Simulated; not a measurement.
## COS: geometry relaxation

- system: COS
- method: RKS PBE0-D4/def2-TZVP

Figures and captions count atoms from 1; the log counts them from 0 in places.

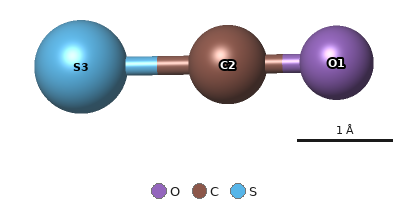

The starting structure (ball-and-stick view, seen on its broad side; atoms are numbered from 1 in the order of the input).

Summary

```csv
quantity,value
outcome,converged
total energy,−13914.2393 eV
mean-field energy,−13914.2003 eV
dispersion energy,−0.0390 eV
SCF solution under orbital rotations,stable
largest force (length of the vector) at the end,0.005 eV/Å
dipole moment,0.70 D
hardware,"4 threads of Arm Neoverse V2, 23 GiB of memory available, shared host"
wall time,1.7 s (CPU time 5.8 s)
peak memory,0.47 GiB
```

Input file
```yaml
crystal:
  periodic: [false, false, false]
  atoms:
    - {symbol: O, position_ang: [0.170319, 1.055777, 1.018631]}
    - {symbol: C, position_ang: [0.029592, 0.208436, 1.788985]}
    - {symbol: S, position_ang: [-0.160219, -0.933558, 2.827512]}
basis:
  gaussian: {orbitals: def2-TZVP}
hamiltonian: {xc: pbe0, dispersion: d4}
relax: {f_tol: 0.005, max_steps: 200}
```

Command:
```bash
dft run in.yaml --threads 4 --pin off --events-out ev --progress --plain --max-ram 9574MiB
```

Output
```
Functional definition: PBE0
  name "PBE0"
  cite "Adamo & Barone, J. Chem. Phys. 110, 6158 (1999) doi:10.1063/1.478522"
  cite "Perdew, Burke & Ernzerhof, Phys. Rev. Lett. 77, 3865 (1996) doi:10.1103/PhysRevLett.77.3865"
  parent pbe
  parameter a = 0.25
  parameter kappa = 0.804
  parameter beta = 0.06672455060314922
  exchange = (1 - a)*pbe_x(kappa = kappa, mu = beta*pi^2/3) + a*exact_x
  correlation = pbe_c(beta = beta)
602 factors; their error is unknown
mean field evaluation 1: about -13910.7169 eV, gradient 4.3e1 eV
mean field evaluation 2: about -13895.9990 eV, gradient 9.3e1 eV
mean field evaluation 4: about -13914.0501 eV, gradient 6.8e0 eV
mean field evaluation 8: about -13914.2001 eV, gradient 1.9e-1 eV
mean field evaluation 16: about -13914.2001 eV, gradient 4.0e-5 eV
mean field -13914.20010012 eV, -511.3374222957 hartree, gradient 4.0e-5 eV, S^2 0.000000; 0 other end points of the search recorded, 0 dependent functions left out
the calculation of the forces begins
reference -13914.20011777 eV, -511.3374229445 hartree; 15, 15 occupied and 84, 84 virtual orbitals, 602 factors
relax step   1: F+E_penalty+E_count = -13914.23910082 eV  Δ(F+E_penalty+E_count) = +0.000e0 eV  max|allowed force component| = 1.809e-1 eV/Å  Δτ_max = 0.0000 Å  (27 SCF iters, accepted)
these checks for a lower state are left out or cut short: starts, cluster_reference, orbital_swaps, neighbouring_geometries, increment
602 factors; their error is unknown
mean field -13914.20028405 eV, -511.3374290552 hartree, gradient 1.8e-5 eV, S^2 0.000000; 0 other end points of the search recorded, 0 dependent functions left out
the calculation of the forces begins
reference -13914.20030170 eV, -511.3374297038 hartree; 15, 15 occupied and 84, 84 virtual orbitals, 602 factors
relax step   2: F+E_penalty+E_count = -13914.23928511 eV  Δ(F+E_penalty+E_count) = -1.843e-4 eV  max|allowed force component| = 5.895e-2 eV/Å  Δτ_max = 0.0008 Å  (32 SCF iters, accepted)
these checks for a lower state are left out or cut short: starts, cluster_reference, orbital_swaps, neighbouring_geometries, increment
602 factors; their error is unknown
mean field evaluation 32: about -13914.2003 eV, gradient 1.8e-5 eV
mean field -13914.20032767 eV, -511.3374306583 hartree, gradient 1.8e-5 eV, S^2 0.000000; 0 other end points of the search recorded, 0 dependent functions left out
the calculation of the forces begins
reference -13914.20034532 eV, -511.3374313070 hartree; 15, 15 occupied and 84, 84 virtual orbitals, 602 factors
relax step   3: F+E_penalty+E_count = -13914.23932518 eV  Δ(F+E_penalty+E_count) = -4.007e-5 eV  max|allowed force component| = 3.753e-3 eV/Å  Δτ_max = 0.0008 Å  (32 SCF iters, accepted)
```

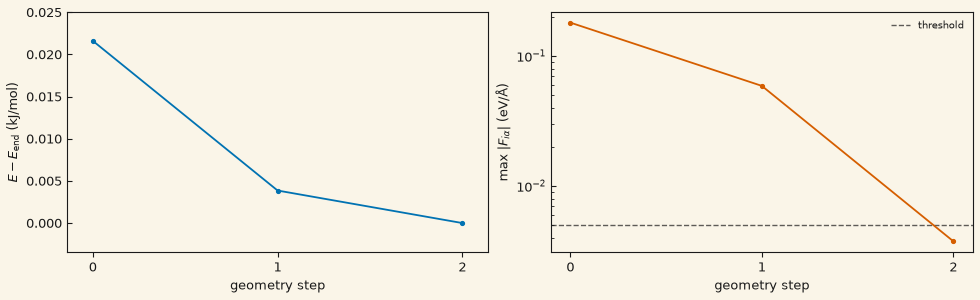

Progress of the relaxation, step by step (the first geometry is step 0 here and step 1 in the log). No atom moves by more than 0.005 Å after the best rigid fit. Over 2 geometry steps the energy falls by 0.02 kJ/mol. Largest force component: 0.18 eV/Å at the start, 0.0038 eV/Å at the end.

```
602 factors; their error is unknown
mean field -13914.20032767 eV, -511.3374306583 hartree, gradient 1.8e-5 eV, S^2 0.000000; 1 other end points of the search recorded, 0 dependent functions left out
the calculation of the forces begins
reference -13914.20034532 eV, -511.3374313070 hartree; 15, 15 occupied and 84, 84 virtual orbitals, 602 factors
Total energy: -13914.23934283 eV, -511.3388644390 hartree
Atom 0 at     0.170308     1.055656     1.018722 Å, force    -0.000409    -0.003753     0.002991 eV/Å
Atom 1 at     0.029735     0.209396     1.788145 Å, force    -0.000363     0.000061     0.000679 eV/Å
Atom 2 at    -0.160351    -0.934397     2.828261 Å, force     0.000772     0.003692    -0.003670 eV/Å
Dipole moment:    -0.017836    -0.107383     0.097631 e Å
```

Trajectory as extended XYZ (Å, eV, eV/Å), 3 frames, from step=1 to step=3
```
3
Properties=species:S:1:pos:R:3:forces:R:3 step=1 energy=-13914.23910
O     0.1703    1.0558    1.0186   -0.0169  -0.1037   0.0936
C     0.0296    0.2084    1.7890    0.0294   0.1809  -0.1632
S    -0.1602   -0.9336    2.8275   -0.0126  -0.0772   0.0696
3
Properties=species:S:1:pos:R:3:forces:R:3 step=2 energy=-13914.23928
O     0.1703    1.0554    1.0189   -0.0021  -0.0144   0.0125
C     0.0297    0.2090    1.7885    0.0093   0.0589  -0.0526
S    -0.1603   -0.9338    2.8277   -0.0072  -0.0446   0.0401
3
Properties=species:S:1:pos:R:3:forces:R:3 step=3 energy=-13914.23933
O     0.1703    1.0557    1.0187   -0.0004  -0.0038   0.0030
C     0.0297    0.2094    1.7881   -0.0004   0.0001   0.0007
S    -0.1604   -0.9344    2.8283    0.0008   0.0037  -0.0037
```

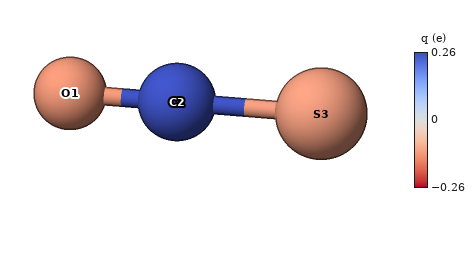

Mulliken charges, as the colour of each atom (ball-and-stick view, seen at a tilt; atoms are numbered from 1 in the order of the input; Mulliken charges depend strongly on the basis). By element: O −0.13, C +0.25 and S −0.12 e.
